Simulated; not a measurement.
Phonon calculation, with input and output: ZnS

- system: ZnS (P6₃mc, 4 atoms in the cell)
- method: DFT, PBEsol, PAW with the program's default frozen-core files, scalar-relativistic; harmonic phonons by finite displacements, no spin polarisation

The structure derives from an entry of the Crystallography Open Database. It belongs to a series of runs on one base structure; here: zone-centre phonons by PAW under 15 GPa. Figures and captions count atoms from 1; the log counts them from 0 in places.

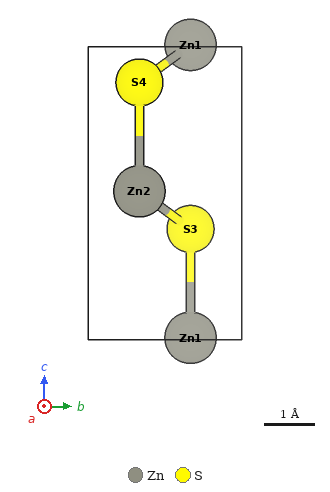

*The input geometry (ball-and-stick view of the cell of the calculation, along the a axis; atoms are numbered from 1 in the order of the input).*

Near neighbours in the crystal (not all of them lie inside the picture): Zn has 4 S at 2.21 Å; S has 4 Zn at 2.21 Å.

**Input file**
```yaml
crystal:
  lattice:
    - [3.60067844054, 0.0, 0.0]
    - [-1.80033922027, 3.11827900037, 0.0]
    - [0.0, 0.0, 5.95491489219]
  atoms:
    - { symbol: Zn, position: [0.333333333333, 0.666666666667, 0.006696674883] }
    - { symbol: Zn, position: [0.666666666667, 0.333333333333, 0.506696674883] }
    - { symbol: S, position: [0.333333333333, 0.666666666667, 0.378303325117] }
    - { symbol: S, position: [0.666666666667, 0.333333333333, 0.878303325117] }
kpoints:
  mp_grid: { grid: [6, 6, 4] }
scf:
  occupations: { method: fixed }
hamiltonian:
  xc: pbesol
  pseudopotentials: { kind: paw }
phonons:
  supercell: [1, 1, 1]
```

Hardware: 1 thread of Intel Xeon (Granite Rapids), 64 GiB of memory available, shared host.

Launched with:
```bash
dft run input.yaml --threads 1 --pin off --max-ram 3072MiB --backend cpu --events-out ev --progress --plain --runs-dir out
```

**The program's output**
```
Engine: dft, x86_64-unknown-linux-gnu
Pseudopotentials: kind: paw
Pseudopotential: Zn, paw, valence charge 12, recommended cutoff 420 eV (normal), Zn.paw
Pseudopotential: S, paw, valence charge 6, recommended cutoff 420 eV (normal), S.paw
Functional definition: PBEsol
  exchange = pbesol_x
  correlation = pbesol_c
Crystal: 4 atoms, lattice volume = 66.861 Å³
Basis set: ecut = 420 eV, 1291 PW (Γ), exchange–correlation on 50×50×80 points (8 copies of the dense FFT grid, shifted against one another)
Bands: 22, of which v1, the nominal top of the filled ones, is band 18 counted from 1 (17 counted from 0)
Symmetry: 12 space group operations
k-points: 21 of 144 (time reversal used)
Non-local potential: Zn, projectors of the file, l = 0: 2, l = 1: 2, l = 2: 3, l = 3: 1
Non-local potential: S, projectors of the file, l = 0: 2, l = 1: 2, l = 2: 2
PAW form: soft (Blöchl's): semilocal exchange-correlation on the pseudo side does not see the compensation charge
PAW frozen core: Zn, regenerated for the run's functional, and the local potential with it (the file was generated under x = pbe(κ = 0.804, μ = 0.2195149727645171), c = pbe(β = 0.06672455060314922))
PAW frozen core: S, regenerated for the run's functional, and the local potential with it (the file was generated under x = pbe(κ = 0.804, μ = 0.2195149727645171), c = pbe(β = 0.06672455060314922))
PAW one-centre angular grid: Zn, 590 points (default); XC on 64 Gauss nodes
PAW one-centre angular grid: S, 110 points (default); XC on 64 Gauss nodes
Initial density: superposition of atomic densities (neutral atoms: chi_scale 0, normalization atom), corrected by the library's trained network
Initial wavefunctions: pseudopotential atomic-orbital guess
Functional: x = pbesol(κ = 0.804, μ = 0.12345679012345678), c = pbesol(β = 0.046)
SCF iter   1: F=—  HF=-8334.460205 eV  |F-HF|=—  |Δ(HF+E_count)|=         —  Δρ=6.02e-3  dr2=2.10e-2  ethr=1.77e-3  ⟨swp⟩=4.9  Hψ=2085  notcnv=0  defer=37
preconditioner: auto → Resta (q_TF=auto, 2.461 Å⁻¹)  ε∞=6.8  [insulator: Δε(μ)=2.714 eV  Ē_g=11.313 eV  n_scr=22 (ndim 8)  ℏωp=27.2 eV  f_vac=0.017  ε∞_Penn≈6.8]
SCF iter   2: F=—  HF=-8334.454245 eV  |F-HF|=—  |Δ(HF+E_count)|=   5.96e-3  Δρ=2.08e-3  dr2=4.47e-3  ethr=5.83e-5  ⟨swp⟩=2.0  Hψ=1010  notcnv=0  defer=40
SCF iter   3: F=—  HF=-8334.453237 eV  |F-HF|=—  |Δ(HF+E_count)|=   1.01e-3  Δρ=1.63e-3  dr2=1.30e-3  ethr=1.24e-5  ⟨swp⟩=2.1  Hψ=847  notcnv=0  defer=40
SCF iter   4: F=—  HF=-8334.452844 eV  |F-HF|=—  |Δ(HF+E_count)|=   3.93e-4  Δρ=3.41e-4  dr2=6.48e-5  ethr=3.61e-6  ⟨swp⟩=2.0  Hψ=843  notcnv=0  defer=40
SCF iter   5: F=—  HF=-8334.452885 eV  |F-HF|=—  |Δ(HF+E_count)|=   4.10e-5  Δρ=7.93e-5  dr2=6.66e-6  ethr=1.80e-7  ⟨swp⟩=2.0  Hψ=803  notcnv=0
SCF iter   6: F=—  HF=-8334.452886 eV  |F-HF|=—  |Δ(HF+E_count)|=   1.15e-6  Δρ=3.90e-5  dr2=7.19e-7  ethr=1.85e-8  ⟨swp⟩=2.0  Hψ=840  notcnv=0
SCF iter   7: F=—  HF=-8334.452889 eV  |F-HF|=—  |Δ(HF+E_count)|=   2.72e-6  Δρ=6.47e-6  dr2=3.37e-8  ethr=2.00e-9  ⟨swp⟩=2.0  Hψ=789  notcnv=0
SCF iter   8: F=—  HF=-8334.452889 eV  |F-HF|=—  |Δ(HF+E_count)|=   3.89e-8  Δρ=1.26e-6  dr2=1.04e-9  ethr=9.35e-11  ⟨swp⟩=2.0  Hψ=830  notcnv=0
SCF iter   9: F=—  HF=-8334.452889 eV  |F-HF|=—  |Δ(HF+E_count)|=   1.65e-9  Δρ=4.57e-7  dr2=1.38e-10  ethr=2.88e-12  ⟨swp⟩=2.0  Hψ=807  notcnv=0
SCF iter  10: F=-8334.452889 eV  HF=-8334.452889 eV  |F-HF|=3.64e-12  |Δ(HF+E_count)|=  8.00e-11  Δρ=5.92e-8  dr2=2.04e-12  ethr=1.00e-12  ⟨swp⟩=5.1  Hψ=2128  notcnv=0
SCF 1 converged in 10 iterations: F = -8334.452889 eV  dr2 = 2.04e-12
  greatest PAW one-centre occupation: 0.982 electrons in one spin orbital (limit 2), on the Zn atom at site 0 (counted from 0), in its partial waves of l = 2
Symmetry: 2 space group operations
k-points: 47 of 144 (time reversal used)
Initial density: handed on by an earlier stage of this run
Initial wavefunctions: those handed on with the density
iter 1 solved again at ethr=2.35e-8 eV; its pass at ethr=3.10e-3 eV (dr2=8.46e-6 eV) is discarded
SCF iter   1: F=—  HF=-8334.452838 eV  |F-HF|=—  |Δ(HF+E_count)|=         —  Δρ=1.17e-4  dr2=5.55e-6  ethr=2.35e-8  ⟨swp⟩=3.0  Hψ=5368  notcnv=0  defer=63
preconditioner: auto → Resta (q_TF=auto, 2.461 Å⁻¹)  ε∞=6.8  [insulator: Δε(μ)=2.761 eV  Ē_g=11.355 eV  n_scr=22 (ndim 8)  ℏωp=27.2 eV  f_vac=0.016  ε∞_Penn≈6.8]
SCF iter   2: F=—  HF=-8334.452858 eV  |F-HF|=—  |Δ(HF+E_count)|=   1.96e-5  Δρ=5.85e-5  dr2=1.30e-6  ethr=1.54e-8  ⟨swp⟩=2.0  Hψ=1783  notcnv=0  defer=49
SCF iter   3: F=—  HF=-8334.452859 eV  |F-HF|=—  |Δ(HF+E_count)|=   5.92e-7  Δρ=1.36e-5  dr2=1.34e-7  ethr=3.61e-9  ⟨swp⟩=2.0  Hψ=1785  notcnv=0  defer=3
SCF iter   4: F=—  HF=-8334.452859 eV  |F-HF|=—  |Δ(HF+E_count)|=   3.44e-8  Δρ=7.12e-6  dr2=4.76e-8  ethr=3.73e-10  ⟨swp⟩=2.0  Hψ=1786  notcnv=0  defer=3
SCF iter   5: F=—  HF=-8334.452859 eV  |F-HF|=—  |Δ(HF+E_count)|=   1.21e-8  Δρ=2.64e-6  dr2=1.04e-8  ethr=1.32e-10  ⟨swp⟩=2.3  Hψ=1813  notcnv=0  defer=3
SCF iter   6: F=—  HF=-8334.452859 eV  |F-HF|=—  |Δ(HF+E_count)|=   2.51e-9  Δρ=6.91e-7  dr2=7.39e-10  ethr=2.89e-11  ⟨swp⟩=3.0  Hψ=1875  notcnv=0  defer=3
SCF iter   7: F=—  HF=-8334.452859 eV  |F-HF|=—  |Δ(HF+E_count)|=  8.19e-11  Δρ=4.68e-7  dr2=9.18e-11  ethr=2.05e-12  ⟨swp⟩=2.0  Hψ=1793  notcnv=0  defer=3
SCF iter   8: F=-8334.452859 eV  HF=-8334.452859 eV  |F-HF|=1.82e-12  |Δ(HF+E_count)|=  5.28e-11  Δρ=9.33e-8  dr2=4.98e-12  ethr=1.00e-12  ⟨swp⟩=5.0  Hψ=5564  notcnv=0
SCF 2 converged in 8 iterations: F = -8334.452859 eV  dr2 = 4.98e-12
iter 1 solved again at ethr=3.52e-12 eV; its pass at ethr=3.10e-3 eV (dr2=1.27e-9 eV) is discarded
SCF iter   1: F=—  HF=-8334.452831 eV  |F-HF|=—  |Δ(HF+E_count)|=         —  Δρ=2.69e-6  dr2=1.65e-9  ethr=3.52e-12  ⟨swp⟩=3.1  Hψ=5419  notcnv=0  defer=61
preconditioner: auto → Resta (q_TF=auto, 2.461 Å⁻¹)  ε∞=6.8  [insulator: Δε(μ)=2.762 eV  Ē_g=11.355 eV  n_scr=22 (ndim 8)  ℏωp=27.2 eV  f_vac=0.016  ε∞_Penn≈6.8]
SCF iter   2: F=—  HF=-8334.452854 eV  |F-HF|=—  |Δ(HF+E_count)|=   2.29e-5  Δρ=1.16e-6  dr2=1.82e-10  ethr=3.52e-12  ⟨swp⟩=3.0  Hψ=2589  notcnv=0  defer=61
SCF iter   3: F=—  HF=-8334.452854 eV  |F-HF|=—  |Δ(HF+E_count)|=  1.82e-11  Δρ=7.57e-7  dr2=8.81e-11  ethr=1.00e-12  ⟨swp⟩=2.1  Hψ=1576  notcnv=0  defer=61
SCF iter   4: F=—  HF=-8334.452854 eV  |F-HF|=—  |Δ(HF+E_count)|=  4.91e-11  Δρ=3.36e-7  dr2=3.77e-11  ethr=1.00e-12  ⟨swp⟩=2.7  Hψ=1830  notcnv=0  defer=61
SCF iter   5: F=-8334.452854 eV  HF=-8334.452854 eV  |F-HF|=3.64e-12  |Δ(HF+E_count)|=  2.36e-11  Δρ=6.40e-8  dr2=1.03e-12  ethr=1.00e-12  ⟨swp⟩=4.9  Hψ=5399  notcnv=0
SCF 3 converged in 5 iterations: F = -8334.452854 eV  dr2 = 1.03e-12
  greatest PAW one-centre occupation: 0.982 electrons in one spin orbital (limit 2), on the Zn atom at site 1 (counted from 0), in its partial waves of l = 2
iter 1 solved again at ethr=1.28e-8 eV; its pass at ethr=3.10e-3 eV (dr2=4.61e-6 eV) is discarded
SCF iter   1: F=—  HF=-8334.452830 eV  |F-HF|=—  |Δ(HF+E_count)|=         —  Δρ=1.18e-4  dr2=5.71e-6  ethr=1.28e-8  ⟨swp⟩=3.0  Hψ=5061  notcnv=0  defer=94
preconditioner: auto → Resta (q_TF=auto, 2.461 Å⁻¹)  ε∞=6.8  [insulator: Δε(μ)=2.763 eV  Ē_g=11.355 eV  n_scr=22 (ndim 8)  ℏωp=27.2 eV  f_vac=0.016  ε∞_Penn≈6.8]
SCF iter   2: F=—  HF=-8334.452850 eV  |F-HF|=—  |Δ(HF+E_count)|=   2.03e-5  Δρ=6.46e-5  dr2=1.76e-6  ethr=1.28e-8  ⟨swp⟩=2.0  Hψ=1786  notcnv=0  defer=37
SCF iter   3: F=—  HF=-8334.452850 eV  |F-HF|=—  |Δ(HF+E_count)|=   3.23e-7  Δρ=3.23e-5  dr2=4.13e-7  ethr=4.90e-9  ⟨swp⟩=2.0  Hψ=1774  notcnv=0  defer=2
SCF iter   4: F=—  HF=-8334.452850 eV  |F-HF|=—  |Δ(HF+E_count)|=   2.44e-7  Δρ=5.92e-6  dr2=1.80e-8  ethr=1.15e-9  ⟨swp⟩=2.0  Hψ=1786  notcnv=0  defer=2
SCF iter   5: F=—  HF=-8334.452850 eV  |F-HF|=—  |Δ(HF+E_count)|=   2.86e-9  Δρ=1.09e-6  dr2=9.80e-10  ethr=4.99e-11  ⟨swp⟩=2.0  Hψ=1879  notcnv=0  defer=2
SCF iter   6: F=—  HF=-8334.452850 eV  |F-HF|=—  |Δ(HF+E_count)|=  3.33e-10  Δρ=4.58e-7  dr2=1.41e-10  ethr=2.72e-12  ⟨swp⟩=2.4  Hψ=1890  notcnv=0  defer=2
SCF iter   7: F=—  HF=-8334.452850 eV  |F-HF|=—  |Δ(HF+E_count)|=  1.11e-10  Δρ=5.27e-7  dr2=1.05e-10  ethr=1.00e-12  ⟨swp⟩=2.0  Hψ=1774  notcnv=0  defer=2
SCF iter   8: F=—  HF=-8334.452850 eV  |F-HF|=—  |Δ(HF+E_count)|=  6.00e-11  Δρ=1.05e-7  dr2=6.82e-12  ethr=1.00e-12  ⟨swp⟩=2.0  Hψ=1542  notcnv=0  defer=2
SCF iter   9: F=-8334.452850 eV  HF=-8334.452850 eV  |F-HF|=0.00e0  |Δ(HF+E_count)|=  1.82e-12  Δρ=2.48e-8  dr2=4.73e-13  ethr=1.00e-12  ⟨swp⟩=5.0  Hψ=4541  notcnv=0
SCF 4 converged in 9 iterations: F = -8334.452850 eV  dr2 = 4.73e-13
iter 1 solved again at ethr=2.61e-12 eV; its pass at ethr=3.10e-3 eV (dr2=9.39e-10 eV) is discarded
SCF iter   1: F=—  HF=-8334.452832 eV  |F-HF|=—  |Δ(HF+E_count)|=         —  Δρ=2.07e-6  dr2=9.93e-10  ethr=2.61e-12  ⟨swp⟩=3.1  Hψ=5034  notcnv=0  defer=60
SCF iter   2: F=—  HF=-8334.452855 eV  |F-HF|=—  |Δ(HF+E_count)|=   2.26e-5  Δρ=1.02e-6  dr2=2.22e-10  ethr=2.61e-12  ⟨swp⟩=3.2  Hψ=2659  notcnv=0  defer=60
SCF iter   3: F=—  HF=-8334.452855 eV  |F-HF|=—  |Δ(HF+E_count)|=  1.09e-11  Δρ=6.66e-7  dr2=9.87e-11  ethr=1.00e-12  ⟨swp⟩=1.0  Hψ=1034  notcnv=0  defer=60
SCF iter   4: F=—  HF=-8334.452855 eV  |F-HF|=—  |Δ(HF+E_count)|=  2.73e-11  Δρ=2.77e-7  dr2=2.64e-11  ethr=1.00e-12  ⟨swp⟩=2.1  Hψ=1757  notcnv=0  defer=60
SCF iter   5: F=-8334.452855 eV  HF=-8334.452855 eV  |F-HF|=0.00e0  |Δ(HF+E_count)|=  1.27e-11  Δρ=3.92e-8  dr2=1.08e-12  ethr=1.00e-12  ⟨swp⟩=4.8  Hψ=5076  notcnv=0
SCF 5 converged in 5 iterations: F = -8334.452855 eV  dr2 = 1.08e-12
SCF converged after 10 iterations
Free energy (F): -8334.452889 eV
Harris-Foulkes:  -8334.452889 eV  (|F-HF|=3.64e-12)
Internal energy: -8334.452889 eV  (E = F + TS)
E sigma→0 (E₀):  -8334.452889 eV
Fermi energy:    8.097066 eV
--- Per-component energies (eV) ---
  E_band       = 66.002375
  E_kinetic    = 485.984452
  E_local      = -3868.021157  (includes V_loc(G=0)·N_el)
  E_nonlocal   = 1285.312738
  E_hartree    = 1622.464472
  E_xc         = -469.161053
  E_vxc        = -287.033040  (∫ρ·V_xc dr)
  E_paw        = -4746.426699  (= ΣΔE_a)
  E_vpaw       = -795.168879  (= ΣTr[D̂ρ^β])
  E_aug_tail   = -0.000695  (compensation charges beyond the density's cutoff)
  E_ewald      = -2646.323557
  E_core_change = 1.718608  (= ΣΔE_core)
  E_smearing   = -0.000000  (= −TS)
  E_closure    = -0.000000  (closes the sum)
  Σ components = -8334.452889   (vs F -8334.452889, Δ=0.00e0)
--- Forces (eV/Å), atoms counted from 1 ---
  atom   1  Zn     0.00000000    -0.00000000     0.00154214
  atom   2  Zn     0.00000000     0.00000000     0.00154214
  atom   3  S      0.00000000    -0.00000000    -0.00154253
  atom   4  S     -0.00000000     0.00000000    -0.00154253
  max |Σ_I F_I| component: 7.85e-7 eV/Å
--- Band table (eV; the first three rows and the last of 21) ---
  k-point 0: bands = ["-6.4199", "-5.1440", "0.8531", "0.8989", "0.8989", "1.0119", "1.0119", "1.3586", "1.5172", "1.5172", "1.6337", "1.6337", "1.8840", "6.9359", "6.9359", "7.9310", "8.0971", "8.0971", "10.8596", "11.3933", "14.1265", "14.1265"]
  k-point 1: bands = ["-6.2651", "-5.3723", "0.8265", "0.9097", "0.9097", "0.9609", "0.9892", "0.9892", "1.5390", "1.5390", "1.6216", "1.6216", "2.9211", "6.6911", "7.0903", "7.0903", "7.9087", "7.9087", "11.5519", "11.7846", "14.0691", "14.2253"]
  k-point 2: bands = ["-5.8540", "-5.8540", "0.8063", "0.8063", "0.9436", "0.9436", "0.9436", "0.9436", "1.5850", "1.5850", "1.5850", "1.5850", "4.7033", "4.7033", "7.4826", "7.4826", "7.4826", "7.4826", "11.9580", "11.9580", "14.6226", "14.6226"]
  k-point 20: bands = ["-4.7758", "-4.7758", "0.9635", "0.9635", "1.0591", "1.0591", "1.3766", "1.3766", "1.5122", "1.5122", "2.0602", "2.0602", "2.4836", "2.4836", "4.1598", "4.1598", "6.2641", "6.2641", "12.5342", "12.5342", "14.0572", "14.0572"]
--- Phonons: 4 displaced members + reference (amplitude 0.0025 Å, Σ member SCF iterations 27) ---
  symmetry images taken by strict's conditions (phonons.symmetry_images: auto; settled by no image being taken that strict refuses)
  ASR residual: 1.286e-4 → 0.000e0 eV/Å²; symmetrization residual: 7.211e-5 eV/Å²
  largest component of a force at the reference: 1.5e-3 eV/Å
  ASR residual per site (eV/Å²): 1.29e-4 1.29e-4 8.68e-5 8.68e-5
  Γ frequencies (cm⁻¹): 0.00 0.00 0.00 44.54 44.54 220.81 352.00 352.00 355.87 363.58 363.58 412.02
  density of states and harmonic sums: on the 20×20×11 q-mesh, interpolated from the force constants of a 1×1×1 supercell (no non-analytic term)
  largest difference from the sums on the solved wave vectors: F 2.68e-1 eV, S 5.26e-4 and C_V 2.58e-4 eV/K
  zero-point energy: 0.184593 eV/cell   skipped modes (ω ≤ 0): 3   left out of the sums: 5.68e-5 of the cell's modes: C_V's classical limit lies that fraction below 3 k_B per atom; for a crystal, a wire or a layer, F and S can be off by more, and a phonons.interpolated_qmesh denser along its periods is the remedy for the sampling
```

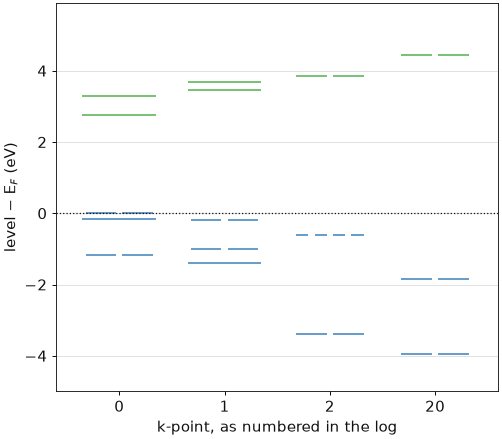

*Kohn–Sham levels near the Fermi level (dotted) at the few k-points that the log prints; levels within 0.02 eV of each other stand side by side.*

Among these points the highest filled and lowest empty levels are 2.76 eV apart, which is the gap on the mesh.

**Summary**

```tsv
quantity	value
outcome	converged
space group (tolerance 0.01 Å)	P6₃mc (186)
electrons treated	36
free energy	−8334.4529 eV
Fermi energy	8.097 eV
gap on the k-point mesh	2.76 eV
largest force (length of the vector)	0.002 eV/Å
wall time	13 s
peak memory	0.42 GiB
```
